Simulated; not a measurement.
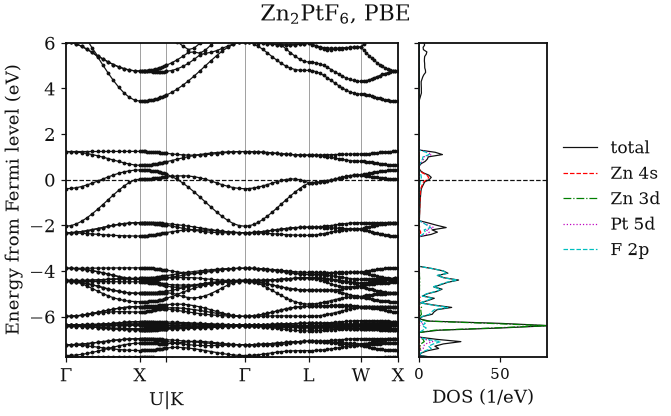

Band structure and density of states. Energies are counted from the Fermi level. The partial curves are projected on Löwdin-orthogonalised atomic shells; they sum to less than the total at higher energies, where shells without a projector contribute.

**Which Bravais lattice do the labels of the path belong to?**

A face-centred cubic lattice: the path Γ–X–U|K–Γ–L–W–X runs through the special points of its Brillouin zone.

This input was run:

```
crystal:
  lattice:
    - [0.0, 4.0584442073, 4.0584442073]
    - [4.0584442073, 0.0, 4.0584442073]
    - [4.0584442073, 4.0584442073, 0.0]
  atoms:
    - { symbol: Zn, position: [0.25, 0.25, 0.25] }
    - { symbol: Zn, position: [0.75, 0.75, 0.75] }
    - { symbol: Pt, position: [0.0, 0.0, 0.0] }
    - { symbol: F, position: [0.2410199961, 0.7589800039, 0.2410199961] }
    - { symbol: F, position: [0.2410199961, 0.7589800039, 0.7589800039] }
    - { symbol: F, position: [0.7589800039, 0.7589800039, 0.2410199961] }
    - { symbol: F, position: [0.7589800039, 0.2410199961, 0.2410199961] }
    - { symbol: F, position: [0.2410199961, 0.2410199961, 0.7589800039] }
    - { symbol: F, position: [0.7589800039, 0.2410199961, 0.7589800039] }
basis:
  ecutwfc: 420
kpoints:
  mp_grid: { grid: [8, 8, 8] }
  band_path:
    path:
      - [[0.0, 0.0, 0.0], [0.5, 0.0, 0.5], [0.625, 0.25, 0.625]]
      - [[0.375, 0.375, 0.75], [0.0, 0.0, 0.0], [0.5, 0.5, 0.5], [0.5, 0.25, 0.75], [0.5, 0.0, 0.5]]
    npoints: 14
hamiltonian:
  xc: pbe
scf:
  occupations: { method: gaussian, width: 0.1 }
  n_extra_bands: 22
output:
  forces: true
  stress: true
  eigenvalues: true
  populations: true
  dos: { projected: true, de: 0.02, nscf_kmesh: { grid: [10, 10, 10] } }
  bader: true
  write_density: true
  write_potential: true
  elf: true
  volumetric_format: npy
```

Command:
```bash
dft run input.yaml --threads 1 --pin off --max-ram 2048MiB --backend cpu --events-out ev --progress --plain --runs-dir out
```

**Is there a gap at the Fermi level?**

A metal: 2 bands cross the Fermi level along this path.

The structure is an invented one, so it need not be a known or stable phase. Spin-orbit coupling is left out, which matters for Pt.

The PBE single point behind this (9 atoms in its input) took 91 s on one thread of Arm Neoverse V2, with a peak memory of 0.66 GiB. The host was shared, and the program was a development build.
